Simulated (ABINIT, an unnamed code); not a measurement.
## PbI2 (P-3m1): G0W0 on several meshes in ABINIT

Aim: the GW shift of PbI2 (P-3m1) against the k mesh.

Method: PBE and many-body steps on it, plane waves, in ABINIT 10.8.3.

## Step 1: Set-up

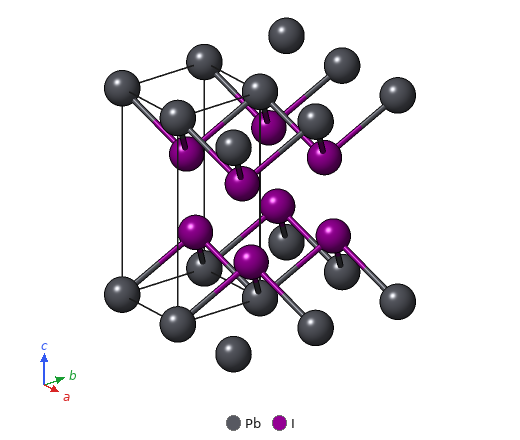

The starting structure, seen slightly off an axis (lead dark grey, iodine purple). 2×2×1 cells are drawn. Bonds to atoms that aren't drawn are left out. Some periodic images of atoms are drawn too.

The cell and positions come from the Crystallography Open Database and are kept as given unless a step says otherwise. Spin-orbit coupling is left out unless a step names it.

## Step 2: Empty states on the mesh, 3×3×2 mesh, 261 bands

This step: ABINIT 10.8.3; DFT, PBE, plane waves, norm-conserving pseudopotentials.

The sums over transitions need many empty states on a uniform mesh; this step solves for them.

run.abi reads:

```
acell 3*1.0 Angstrom
rprim 
  4.554999999978 0.000000000005 0.000000000000
  -2.277499999993 3.944745714217 0.000000000000
  0.000000000000 0.000000000000 6.977000000000
ntypat 2
znucl 82 53
natom 3
typat 1 2 2
xred 
  0.000000000000 0.000000000000 0.000000000000
  0.333333333333 0.666666666667 0.265000000000
  0.666666666667 0.333333333333 0.735000000000
pp_dirpath "pseudos"
pseudos "Pb.upf, I.upf"
ecut 34
ngkpt 3 3 2
nshiftk 1
shiftk 0 0 0
kptopt 1
chksymbreak 0
iscf -2
irdden 1
istwfk *1
nband 261
nbdbuf 22
tolwfr 1e-09
nstep 60
prtvol 0
indata_prefix "in"
outdata_prefix "out"
tmpdata_prefix "tmp"
```

Started as:

```
$ OMP_NUM_THREADS=1 mpirun -n 4 abinit run.abi > log
```

Numbers of over 12 decimals in the logs are rounded to 6 here.

Log:

```text
.Version 10.8.3 of ABINIT. v10.8.2 released Aug 2026.

 Symmetries : space group P-3 m 1 (#164); Bravais hP (primitive hexag.)
[... echo of the input left out ...]
== DATASET  1 ==================================================================
-   mpi_nproc: 4, omp_nthreads: 1 (-1 if OMP is not activated)

--- !DatasetInfo
iteration_state: {dtset: 1, }
dimensions: {natom: 3, nkpt: 6, mband: 261, nsppol: 1, nspinor: 1, nspden: 1, mpw: 8051, }
cutoff_energies: {ecut:  34.0, pawecutdg:  -1.0, }
[...]
2.87788    2.88647    2.88647    2.88998    2.88998    2.89608    2.90066    2.90066
   2.90588    2.91380    2.91809    2.91809    2.93682    2.93682    2.94145    2.95622
   2.95625    2.97800    2.99049    3.00335    3.00498
 prteigrs : prtvol=0 or 1, do not print more k-points.

== END DATASET(S) ==============================================================
================================================================================

 -outvars: echo values of variables after computation  --------
            nband         261
             nkpt           6
          spgroup         164
 [... the other variables as echoed above ...]

 Calculation completed.
```

It took 5.6 min on 4 MPI ranks of Intel Xeon 6975P-C (Granite Rapids), shared host; peak memory 0.6 GiB.

This step gave:

```
gap                                                           : 2.233 eV
k of the valence top                                          : 0, 0, 0.5
k of the conduction bottom                                    : 0, 0, 0.5
least direct gap                                              : 2.233 eV
k points computed                                             : 6
lowest point of the top converged band, above the valence top : 71.2421 eV
```

On this mesh the gap is 2.233 eV.

The density comes from a self-consistent run that is not shown.

## Step 3: Screening, 3×3×2 mesh, 119 bands, screening to 114.3 eV

The RPA dielectric matrix is built and inverted for each q.

This step: RPA screening on PBE, plane waves, norm-conserving pseudopotentials.

Changes to run.abi since step 2:

```diff
@@ -21,10 +21,11 @@
 chksymbreak 0
-iscf -2
-irdden 1
 istwfk *1
-nband 261
-nbdbuf 22
-tolwfr 1e-09
-nstep 60
-prtvol 0
+occopt 1
+irdwfk 1
+optdriver 3
+nband 119
+ecuteps 4.2
+inclvkb 2
+awtr 1
+symchi 1
 indata_prefix "in"
```

Log:

```text
.Version 10.8.3 of ABINIT. v10.8.2 released Aug 2026.

 Symmetries : space group P-3 m 1 (#164); Bravais hP (primitive hexag.)
[... echo of the input left out ...]
== DATASET  1 ==================================================================
-   mpi_nproc: 4, omp_nthreads: 1 (-1 if OMP is not activated)

--- !DatasetInfo
iteration_state: {dtset: 1, }
dimensions: {natom: 3, nkpt: 6, mband: 119, nsppol: 1, nspinor: 1, nspden: 1, mpw: 8051, }
cutoff_energies: {ecut:  34.0, pawecutdg:  -1.0, }
electrons: {nelect:   7.20000000E+01, charge:   0.00000000E+00, occopt:   1.00000000E+00, tsmear:   1.00000000E-02, }

 SCREENING: Calculation of the susceptibility and dielectric matrices

 Based on a program developped by R.W. Godby, V. Olevano, G. Onida, and L. Reining.
 Incorporated in ABINIT by V. Olevano, G.-M. Rignanese, and M. Torrent.
.Using double precision arithmetic ; gwpc =  8

[... cell and pseudopotentials left out ...]
--------------------------------------------------------------------------------

 ==== K-mesh for the wavefunctions ====
 Number of points in the irreducible wedge :     6
[... list of points left out ...]
 Together with 12 symmetry operations and time-reversal symmetry
 yields    18 points in the full Brillouin Zone.

 ==== Q-mesh for the screening function ====
 Number of points in the irreducible wedge :     6
[... list of points left out ...]
 Together with 12 symmetry operations and time-reversal symmetry
 yields    18 points in the full Brillouin Zone.

 setmesh: FFT mesh size selected  =    27x   27x   48
          total number of points  =        34992

 vcoul_init : cutoff-mode = AUXILIARY_FUNCTION
 q-points for optical limit:   1
     1)      0.000010    0.000020    0.000030

- screening: taking advantage of time-reversal symmetry
- Maximum band index for partially occupied states nbvw = 36
- Remaining bands to be divided among processors   nbcw = 83
- Number of bands treated by each node ~20

 Number of electrons calculated from density =   72.0000; Expected =   72.0000
 average of density, n =  0.085106
 r_s =    1.4103
 omega_plasma =   28.1407 [eV]

 calculating chi0 at frequencies [eV] :
  1    0.000000E+00    0.000000E+00
  2    0.000000E+00    2.814074E+01

--------------------------------------------------------------------------------
  q-point number  1        q = ( 0.000000, 0.000000, 0.000000) [r.l.u.]
--------------------------------------------------------------------------------
[... chi0 elements left out ...]
 For q-point:  0.000010 0.000020 0.000030
  dielectric constant =   6.0763
  dielectric constant without local fields =   7.5288

  Average fulfillment of the sum rule on Im[epsilon] for q-point    1 :     48.85  [%]
[... wings left out ...]
  q-point number  2        q = ( 0.333333, 0.000000, 0.000000) [r.l.u.]
--------------------------------------------------------------------------------
[... chi0 elements left out ...]
  Average fulfillment of the sum rule on Im[epsilon] for q-point    2 :     54.31  [%]

 [... 4 further q-points ...]
```

Elapsed: 65 s, on 4 MPI ranks; peak memory 1.4 GiB; 4.3 min of CPU time.

Numbers from this step:

```
ε∞ with local fields, on this mesh, along the program's q direction : 6.076
the same without local fields                                       : 7.529
plasma frequency                                                    : 28.14 eV
plane waves in the screening matrix                                 : 313
```

Local fields lower ε∞ by 19 %. On a Γ-centred mesh this coarse the value itself is usually too large, while a short band sum pulls it down.

## Step 4: 3×3×2

The self-energy is evaluated for the states that the input lists, and the levels follow from it, in one-shot runs by the linearised quasiparticle equation.

This step: G0W0 on PBE, plane waves, norm-conserving pseudopotentials.

Changes to run.abi since step 3:

```diff
@@ -24,8 +24,17 @@
 irdwfk 1
-optdriver 3
+optdriver 4
 nband 119
+gwcalctyp 0
+ecutsigx 34
+symsigma 1
+nkptgw 2
+kptgw 
+  0.0000000000 0.0000000000 0.5000000000
+  0.0000000000 0.0000000000 0.0000000000
+bdgw 
+  34 39
+  34 39
 ecuteps 4.2
-inclvkb 2
-awtr 1
-symchi 1
+irdscr 1
+ppmodel 1
 indata_prefix "in"
```

Log:

```text
.Version 10.8.3 of ABINIT. v10.8.2 released Aug 2026.

 Symmetries : space group P-3 m 1 (#164); Bravais hP (primitive hexag.)
[... echo of the input left out ...]
== DATASET  1 ==================================================================
-   mpi_nproc: 4, omp_nthreads: 1 (-1 if OMP is not activated)

--- !DatasetInfo
iteration_state: {dtset: 1, }
dimensions: {natom: 3, nkpt: 6, mband: 119, nsppol: 1, nspinor: 1, nspden: 1, mpw: 8051, }
cutoff_energies: {ecut:  34.0, pawecutdg:  -1.0, }
electrons: {nelect:   7.20000000E+01, charge:   0.00000000E+00, occopt:   1.00000000E+00, tsmear:   1.00000000E-02, }

 SIGMA: Calculation of the GW corrections

 Based on a program developped by R.W. Godby, V. Olevano, G. Onida, and L. Reining.
 Incorporated in ABINIT by V. Olevano, G.-M. Rignanese, and M. Torrent.
.Using double precision arithmetic ; gwpc =  8

[... cell and pseudopotentials left out ...]
--------------------------------------------------------------------------------

 ==== K-mesh for the wavefunctions ====
 Number of points in the irreducible wedge :     6
[... list of points left out ...]
 Together with 12 symmetry operations and time-reversal symmetry
 yields    18 points in the full Brillouin Zone.

 ==== Q-mesh for screening function ====
 Number of points in the irreducible wedge :     6
[... list of points left out ...]
 Together with 12 symmetry operations and time-reversal symmetry
 yields    18 points in the full Brillouin Zone.

 vcoul_init : cutoff-mode = AUXILIARY_FUNCTION
 q-points for optical limit:   1
     1)      0.000010    0.000020    0.000030
 setmesh: FFT mesh size selected  =    40x   40x   72
          total number of points  =       115200

 Number of electrons calculated from density =   72.0000; Expected =   72.0000
 average of density, n =  0.085106
 r_s =    1.4103
 omega_plasma =   28.1407 [eV]

 === KS Band Gaps ===
  >>>> For spin  1
   Minimum direct gap =   2.2328 [eV], located at k-point      :   0.0000  0.0000  0.5000
   Fundamental gap    =   2.2328 [eV], Top of valence bands at :   0.0000  0.0000  0.5000
                                       Bottom of conduction at :   0.0000  0.0000  0.5000
 SIGMA fundamental parameters:
 PLASMON POLE MODEL  1
 number of plane-waves for SigmaX                 8051
 number of plane-waves for SigmaC and W            313
 number of plane-waves for wavefunctions          8051
 number of bands                                   119
 number of independent spin polarizations            1
 number of spinorial components                      1
 number of k-points in IBZ                           6
 number of q-points in IBZ                           6
 number of symmetry operations                      12
 number of k-points in BZ                           18
 number of q-points in BZ                           18
 number of frequencies for dSigma/dE                 9
 frequency step for dSigma/dE [eV]                0.25
 number of omega for Sigma on real axis              0
 max omega for Sigma on real axis  [eV]           0.00
 zcut for avoiding poles [eV]                     0.10

 EPSILON^-1 parameters (SCR file):
 dimension of the eps^-1 matrix on file            313
 dimension of the eps^-1 matrix used               313
 number of plane-waves for wavefunctions          8051
 number of bands                                   119
 number of q-points in IBZ                           6
 number of frequencies                               2
 number of real frequencies                          1
 number of imag frequencies                          1

 matrix elements of self-energy operator (all in [eV])

 Perturbative Calculation

--- !SelfEnergy_ee
iteration_state: {dtset: 1, }
kpoint     : [   0.000,    0.000,    0.500, ]
spin       : 1
KS_gap     :    2.233
QP_gap     :    2.990
Delta_QP_KS:    0.757
data: !SigmaeeData |
     Band     E0 <VxcDFT>   SigX SigC(E0)      Z dSigC/dE  Sig(E)    E-E0       E
       34   3.210 -13.620 -16.287   2.190   0.798  -0.253 -14.000  -0.380   2.830
       35   3.210 -13.620 -16.287   2.190   0.798  -0.253 -14.000  -0.380   2.830
       36   3.967 -13.940 -15.801   1.632   0.805  -0.242 -14.124  -0.184   3.783
       37   6.200  -9.975  -6.274  -3.008   0.827  -0.210  -9.402   0.573   6.773
       38   7.162 -10.947  -7.105  -2.925   0.821  -0.219 -10.195   0.752   7.914
       39   7.162 -10.947  -7.105  -2.925   0.821  -0.219 -10.195   0.752   7.914

--- !SelfEnergy_ee
iteration_state: {dtset: 1, }
kpoint     : [   0.000,    0.000,    0.000, ]
spin       : 1
KS_gap     :    3.191
QP_gap     :    4.107
Delta_QP_KS:    0.916
data: !SigmaeeData |
     Band     E0 <VxcDFT>   SigX SigC(E0)      Z dSigC/dE  Sig(E)    E-E0       E
[...]
37   6.446 -10.164  -6.464  -2.971   0.824  -0.214  -9.563   0.601   7.046
       38   7.345 -11.219  -7.298  -2.957   0.819  -0.221 -10.430   0.789   8.134
       39   7.345 -11.219  -7.298  -2.957   0.819  -0.221 -10.430   0.789   8.134

== END DATASET(S) ==============================================================
================================================================================

 -outvars: echo values of variables after computation  --------
           etotal      0.0000000000E+00
            nband         119
             nkpt           6
          spgroup         164
 [... the other variables as echoed above ...]

 Calculation completed.
```

Wall time 12 s (4 MPI ranks); peak memory 1.2 GiB.

This step gave:

```
G0W0 gap on the points computed              : 2.990 eV
starting gap on the mesh                     : 2.233 eV
k of the valence top                         : 0, 0, 0.5
k of the conduction bottom                   : 0, 0, 0.5
Z at the valence top                         : 0.805
Z at the conduction bottom                   : 0.827
least direct G0W0 gap on the computed points : 2.990 eV
```

The gap on the mesh goes from 2.23 eV to 2.99 eV, a correction of +0.76 eV.

## Step 5: Empty states on the mesh, 3×3×1 mesh, 129 bands

This step: DFT, PBE, plane waves, norm-conserving pseudopotentials.

Changes to run.abi since step 4:

```diff
@@ -16,3 +16,3 @@
 ecut 34
-ngkpt 3 3 2
+ngkpt 3 3 1
 nshiftk 1
@@ -21,20 +21,10 @@
 chksymbreak 0
+iscf -2
+irdden 1
 istwfk *1
-occopt 1
-irdwfk 1
-optdriver 4
-nband 119
-gwcalctyp 0
-ecutsigx 34
-symsigma 1
-nkptgw 2
-kptgw 
-  0.0000000000 0.0000000000 0.5000000000
-  0.0000000000 0.0000000000 0.0000000000
-bdgw 
-  34 39
-  34 39
-ecuteps 4.2
-irdscr 1
-ppmodel 1
+nband 129
+nbdbuf 10
+tolwfr 1e-09
+nstep 60
+prtvol 0
 indata_prefix "in"
```

Started as:

```
$ OMP_NUM_THREADS=1 mpirun -n 3 abinit run.abi > log
```

Log:

```text
.Version 10.8.3 of ABINIT. v10.8.2 released Aug 2026.

 Symmetries : space group P-3 m 1 (#164); Bravais hP (primitive hexag.)
[... echo of the input left out ...]
== DATASET  1 ==================================================================
-   mpi_nproc: 3, omp_nthreads: 1 (-1 if OMP is not activated)

--- !DatasetInfo
iteration_state: {dtset: 1, }
dimensions: {natom: 3, nkpt: 3, mband: 129, nsppol: 1, nspinor: 1, nspden: 1, mpw: 8051, }
cutoff_energies: {ecut:  34.0, pawecutdg:  -1.0, }
[...]
1.45408    1.45408    1.47350    1.48179    1.49971    1.49971    1.53038    1.54442
   1.54442    1.57685    1.57833    1.57835    1.58230    1.58621    1.58630    1.60405
   1.60680
 prteigrs : prtvol=0 or 1, do not print more k-points.

== END DATASET(S) ==============================================================
================================================================================

 -outvars: echo values of variables after computation  --------
            nband         129
             nkpt           3
          spgroup         164
 [... the other variables as echoed above ...]

 Calculation completed.
```

Wall time 35 s (3 MPI ranks); peak memory 0.34 GiB.

This step gave:

```
gap                                                           : 2.796 eV
k of the valence top                                          : 0.3333, 0, 0
k of the conduction bottom                                    : 0, 0, 0
least direct gap                                              : 3.191 eV
k points computed                                             : 3
lowest point of the top converged band, above the valence top : 37.99 eV
```

On this mesh the gap is 2.796 eV.

(Part 1 of 2 ends here.)

[Paths, hosts, dates, memory and timing lines, banners, echoed tables and standing remarks are left out of the program output.]

[Logs are printed without paths, hosts, clocks, repeated set-up lines and the standing remarks that a program may print on its own settings, such as how far it seeks lower states.]

[Runs of the session that timed out or met a known fault of the program may be left out.]

[Hosts, paths, dates, database ids (printed as entryN), source tags and the programs' standing remarks are cut or masked in the printed files.]

[G0W0 gaps are taken among the corrected bands and points alone; a level outside them can change the order at an edge.]

[Where the unnamed code stands beside ABINIT at settings called matched, ABINIT's density can come from a denser mesh and the files from another edition; pairs whose starting gaps differed by over 0.03 eV were left out, so agreement reads better than it is.]
